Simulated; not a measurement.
**Ti3Si7: single-point calculation (part 1 of 2)**

The run: single-point calculation of Ti3Si7 (slab, 20 atoms in the cell). Method and program: DFT r2SCAN, scalar-relativistic, plane waves, PAW, no spin polarisation.

The structure derives from an entry of the Crystallography Open Database. It belongs to a series of runs on one base structure; here: (1 1 1) slab cut from the bulk. Figures and captions count atoms from 1; the log counts them from 0 in places.

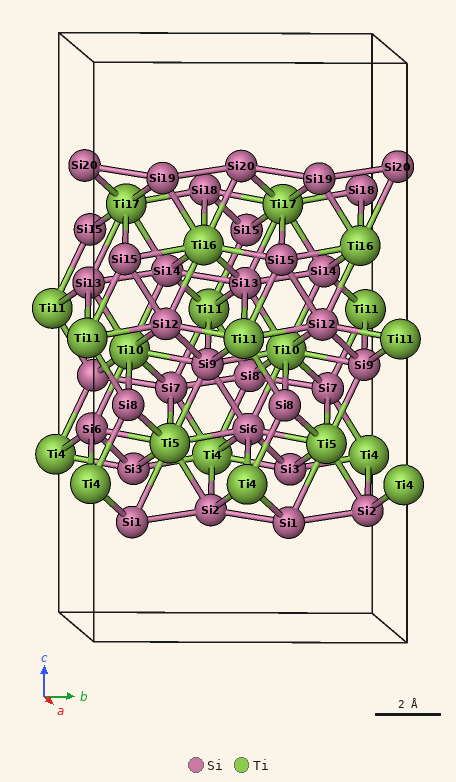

Fig. 1: The structure (ball-and-stick view of the 1 × 2 repeat of the cell, with the vacuum cut short, seen slightly off an axis; atoms are numbered from 1 in the order of the input). An atom can appear more than once, as a periodic image.

### Key numbers

- outcome: converged
- electrons treated: 128
- free energy: −23976.5842 eV
- work function, top face: 4.97 eV
- work function, bottom face: 4.97 eV
- Fermi energy: 3.296 eV
- gap on the k-point mesh: none (metallic)
- work function (upper face): 4.97 eV
- largest force (length of the vector): 0.844 eV/Å
- hardware: 2 threads of Intel Xeon (Granite Rapids), 32 GiB of memory available, shared host
- wall time: 2.2 min (CPU time 4.3 min)
- peak memory: 2.5 GiB

The program warns: the exchange-correlation potential is rough where the density is thin.

### Input
```yaml
crystal:
  lattice:
    - [4.7597362636, 0.0, 0.0]
    - [1.2004318431, 4.7333086477, 0.0]
    - [0.0, 0.0, 26.4373809939]
  atoms:
    - { symbol: Si, position: [0.6671505746, 0.3193740704, 0.2836892203] }
    - { symbol: Si, position: [0.5472255776, 0.8481102005, 0.2942876207] }
    - { symbol: Si, position: [0.1492793136, 0.4434650963, 0.3294562172] }
    - { symbol: Ti, position: [0.0102686801, 0.9767744792, 0.3417413153] }
    - { symbol: Ti, position: [0.6123224161, 0.572129375, 0.3769099119] }
    - { symbol: Si, position: [0.4733117827, 0.1054387579, 0.38919501] }
    - { symbol: Si, position: [0.0753655187, 0.7007936537, 0.4243636066] }
    - { symbol: Si, position: [0.9554405217, 0.2295297838, 0.434962007] }
    - { symbol: Si, position: [0.5574942577, 0.8248846796, 0.4701306036] }
    - { symbol: Ti, position: [0.4184836242, 0.3581940625, 0.4824157017] }
    - { symbol: Ti, position: [0.0205373602, 0.9535489584, 0.5175842983] }
    - { symbol: Si, position: [0.8815267267, 0.4868583412, 0.5298693964] }
    - { symbol: Si, position: [0.4835804628, 0.0822132371, 0.565037993] }
    - { symbol: Si, position: [0.3636554658, 0.6109493671, 0.5756363934] }
    - { symbol: Si, position: [0.9657092018, 0.206304263, 0.61080499] }
    - { symbol: Ti, position: [0.8266985683, 0.7396136459, 0.6230900881] }
    - { symbol: Ti, position: [0.4287523043, 0.3349685417, 0.6582586847] }
    - { symbol: Si, position: [0.2897416708, 0.8682779246, 0.6705437828] }
    - { symbol: Si, position: [0.8917954069, 0.4636328204, 0.7057123793] }
    - { symbol: Si, position: [0.7718704099, 0.9923689505, 0.7163107797] }
basis:
  ecutwfc: 500
kpoints:
  mp_grid: { grid: [8, 7, 1] }
hamiltonian:
  xc: r2scan
scf:
  occupations: { method: gaussian, width: 0.1 }
output:
  forces: true
  stress: true
  eigenvalues: true
  write_density: true
  write_potential: true
  elf: true
  volumetric_format: npy
efield:
  axis: 3
  dipole_correction: true
  ramp_width: 0.04
```

Launched with:
```bash
dft run input.yaml --threads 2 --pin off --max-ram 5120MiB --backend cpu --events-out ev --progress --plain --runs-dir out
```

### Output
```
Engine: dft, x86_64-unknown-linux-gnu
Pseudopotentials: kind: paw
Pseudopotential: Si, paw, valence charge 4, recommended cutoff 500 eV (meta_gga), Si.paw
Pseudopotential: Ti, paw, valence charge 12, recommended cutoff 500 eV (meta_gga), Ti.paw
Functional definition: r2SCAN
  parameter k0 = 0.174
  parameter k1 = 0.065
  parameter a1 = 4.9479
  exchange = r2scan_x(k0 = k0, k1 = k1, a1 = a1)
  correlation = r2scan_c
Crystal: 20 atoms, lattice volume = 595.616 Å³
Basis set: ecut = 500 eV, 15111 PW (Γ), exchange–correlation on 144×144×800 points (64 copies of the dense FFT grid, shifted against one another)
Bands: 84, of which v1, the nominal top of the filled ones, is band 64 counted from 1 (63 counted from 0)
Symmetry: 1 space group operations
k-points: 29 of 56 (time reversal used)
Non-local potential: Si, projectors of the file, l = 0: 2, l = 1: 2, l = 2: 2
Non-local potential: Ti, projectors of the file, l = 0: 3, l = 1: 2, l = 2: 3, l = 3: 1
PAW form: soft (Blöchl's): semilocal exchange-correlation on the pseudo side does not see the compensation charge
PAW frozen core: Si, regenerated for the run's functional (the file was generated under x = pbe(κ = 0.804, μ = 0.2195149727645171), c = pbe(β = 0.06672455060314922))
PAW frozen core: Ti, regenerated for the run's functional (the file was generated under x = pbe(κ = 0.804, μ = 0.2195149727645171), c = pbe(β = 0.06672455060314922))
PAW one-centre angular grid: Si, 302 points (default); XC on 160 Gauss nodes
PAW one-centre angular grid: Ti, 590 points (default); XC on 160 Gauss nodes
Initial density: superposition of atomic densities (neutral atoms: chi_scale 0, normalization atom), corrected by the library's trained network
Initial wavefunctions: pseudopotential atomic-orbital guess
Functional: x = r2scan, c = r2scan; τ floored in thin density (d = 2e-4 eV/Å³)
SCF iter   1: F=—  HF=-23976.262071 eV  |F-HF|=—  |Δ(HF+E_count)|=         —  Δρ=7.82e-3  dr2=4.26e-1  dr2_τ=1.50e-1  ethr=1.77e-3  p=-0.000 e·Å  D=-4.20e-12 V/Å  ΔV_dip=0.00 eV  dr2_dipole=3.39e-7  V_vac-E_F(+/−)=4.80/4.80 eV  ⟨swp⟩=8.4  Hψ=13073  notcnv=0  defer=10
efield: sawtooth ramp at fractional position 0.9800 (placed from the atoms, in the widest stretch of the axis that holds none; the zero of the levels goes with the place), width 0.0400; the density the first Hamiltonian is built on has a dipole p = -0.000 e·Å; the dipole correction subtracts the counter field D = -4.20e-12 V/Å, which shifts the + side's vacuum level by +0.00 eV against the − side's; the planar-averaged density in the ramp window peaks in size at 9.8e-6 e/Å³
preconditioner: auto → LDOS  [metal: Δε(μ)=0.019 eV  Ē_g=6.564 eV  σ=0.100 eV  W_gap=0.11  n_scr=90 (ndim 8)  ℏωp=13.6 eV  f_vac=0.448  D(μ)=10.03/eV (n_scr^D=60)  β→1.0]
SCF iter   2: F=—  HF=-23976.600166 eV  |F-HF|=—  |Δ(HF+E_count)|=   3.38e-1  Δρ=4.48e-3  dr2=1.07e-1  dr2_τ=1.28e-2  ethr=3.33e-4  p=0.000 e·Å  D=5.01e-6 V/Å  ΔV_dip=-0.00 eV  dr2_dipole=3.24e-6  V_vac-E_F(+/−)=4.92/4.92 eV  ⟨swp⟩=2.6  Hψ=4958  notcnv=0  defer=328
SCF iter   3: F=—  HF=-23976.585801 eV  |F-HF|=—  |Δ(HF+E_count)|=   1.44e-2  Δρ=1.35e-3  dr2=1.63e-2  dr2_τ=6.62e-4  ethr=8.35e-5  p=-0.000 e·Å  D=-9.60e-6 V/Å  ΔV_dip=0.00 eV  dr2_dipole=3.70e-7  V_vac-E_F(+/−)=4.93/4.93 eV  ⟨swp⟩=3.3  Hψ=5053  notcnv=0  defer=328
SCF iter   4: F=—  HF=-23976.584366 eV  |F-HF|=—  |Δ(HF+E_count)|=   1.44e-3  Δρ=4.14e-4  dr2=1.40e-3  dr2_τ=1.48e-5  ethr=1.28e-5  p=0.000 e·Å  D=2.82e-6 V/Å  ΔV_dip=-0.00 eV  dr2_dipole=9.09e-8  V_vac-E_F(+/−)=4.95/4.95 eV  ⟨swp⟩=2.6  Hψ=3327  notcnv=0  defer=328
SCF iter   5: F=—  HF=-23976.584289 eV  |F-HF|=—  |Δ(HF+E_count)|=   7.63e-5  Δρ=6.40e-5  dr2=4.32e-5  dr2_τ=2.15e-6  ethr=1.10e-6  p=-0.000 e·Å  D=-3.85e-7 V/Å  ΔV_dip=0.00 eV  dr2_dipole=9.06e-10  V_vac-E_F(+/−)=4.96/4.96 eV  ⟨swp⟩=2.2  Hψ=4046  notcnv=0  defer=328
SCF iter   6: F=—  HF=-23976.584212 eV  |F-HF|=—  |Δ(HF+E_count)|=   7.72e-5  Δρ=2.89e-5  dr2=1.10e-5  dr2_τ=2.34e-7  ethr=3.38e-8  p=0.000 e·Å  D=1.32e-6 V/Å  ΔV_dip=-0.00 eV  dr2_dipole=1.77e-9  V_vac-E_F(+/−)=4.96/4.96 eV  ⟨swp⟩=3.5  Hψ=5368  notcnv=0  defer=328
SCF iter   7: F=—  HF=-23976.584213 eV  |F-HF|=—  |Δ(HF+E_count)|=   8.11e-7  Δρ=1.05e-5  dr2=1.65e-6  dr2_τ=1.81e-8  ethr=8.57e-9  p=0.000 e·Å  D=5.86e-7 V/Å  ΔV_dip=-0.00 eV  dr2_dipole=4.45e-11  V_vac-E_F(+/−)=4.97/4.97 eV  ⟨swp⟩=2.3  Hψ=3815  notcnv=0  defer=328
SCF iter   8: F=—  HF=-23976.584213 eV  |F-HF|=—  |Δ(HF+E_count)|=   2.92e-7  Δρ=5.15e-6  dr2=3.10e-7  dr2_τ=6.14e-9  ethr=1.29e-9  p=0.000 e·Å  D=5.90e-9 V/Å  ΔV_dip=-0.00 eV  dr2_dipole=1.97e-12  V_vac-E_F(+/−)=4.97/4.97 eV  ⟨swp⟩=2.7  Hψ=4297  notcnv=0  defer=328
SCF iter   9: F=-23976.584213 eV  HF=-23976.584213 eV  |F-HF|=1.08e-8  |Δ(HF+E_count)|=   1.40e-8  Δρ=1.91e-6  dr2=3.33e-8  dr2_τ=8.43e-10  ethr=7.81e-11  p=0.000 e·Å  D=1.29e-8 V/Å  ΔV_dip=-0.00 eV  dr2_dipole=9.28e-12  V_vac-E_F(+/−)=4.97/4.97 eV  ⟨swp⟩=25.3  Hψ=24130  notcnv=0
SCF 1 converged in 9 iterations: F = -23976.584213 eV  dr2 = 3.33e-8
  greatest PAW one-centre occupation: 1.002 electrons in one spin orbital (limit 2), on the Ti atom at site 4 (counted from 0), in its partial waves of l = 1
```

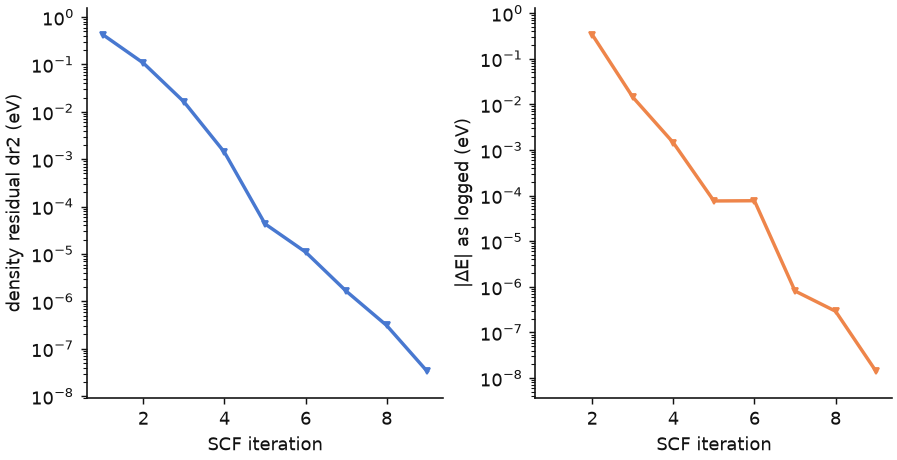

Fig. 2: Convergence of the self-consistent field: density residual dr2 and size of the energy change against the SCF iteration. The residual falls at every step.

```
WARN: The output density's exchange-correlation potential varies sharply where the density is thin. Do not read a vacuum level from v_tot or v_xc, or from such a field of the output density. On a cell that repeats whose density bears no net charge and no dipole along the vacuum's axis use v_es (v_loc + v_h of the components); under efield.dipole_correction with no amplitude use v_es + v_field, which holds any external_charges[].barrier, or the levels of the report's work_function block, which leave it out; under a non-zero efield.amplitude the vacuum is tilted and has no level; on a cell that repeats and bears such a dipole with no correction it is tilted too, and efield.dipole_correction with no amplitude gives each side of its ramp a level where efield: is served; in a cell that repeats whose density bears a net charge (total_charge, or a fill off its count) it is curved and has none; of a slab under crystal.periodic whose density bears no net charge use v_es, which has a level on each side, short of where the two are joined; of another it falls or rises all the way out and has none; of a slab beside external_charges read slab_vacuum_level instead, which it has where they leave it neutral. The grid or the basis barely resolves most such structure, and the values can differ between equally converged runs; as a rule a tighter scf.convergence.dr2_threshold does not remove it. Where the density itself ripples (under the LDA too) a higher basis.ecutwfc lessens it. The files hold the spikes' plane waves up to the density's cutoff. Files: v_tot_of_output_density and the like, and their columns of v_z.tsv (output.write_potential); v_xc_of_output_density and the like, and their columns of v_comp_z.tsv (output.write_potential_components). Measured: with its Gaussian average of σ = 0.25 Å subtracted twice, the exchange-correlation potential is over 0.1 eV at 1768 of the grid points where the equally averaged density (valence and model cores) is under 1e-3 e/Å³, and 0.420 eV at the most among them, at an averaged density of 5.3e-9 e/Å³. The input density's (outcome.potential() and, of a run that writes arrays, v_tot and v_xc) is over 0.1 eV, so measured, at 1342 points of its own thin density, 0.356 eV at the most. See output.write_potential in the manual, Limitations
SCF converged after 9 iterations
Free energy (F): -23976.584213 eV
Harris-Foulkes:  -23976.584213 eV  (|F-HF|=1.08e-8)
Internal energy: -23976.532286 eV  (E = F + TS)
E sigma→0 (E₀):  -23976.558250 eV
Entropy (-TS):   -0.051927 eV (-2.596 meV/atom)
Fermi energy:    3.295749 eV
Dipole field:    D = -0.000002 V/Å  (p = -0.000008 e·Å, saw-weighted, corrected)
Work function:   Φ+ = 4.9662 eV   Φ− = 4.9661 eV
Levels:          The Fermi level and band energies are counted from a zero that moves with the ramp; work functions are not
```
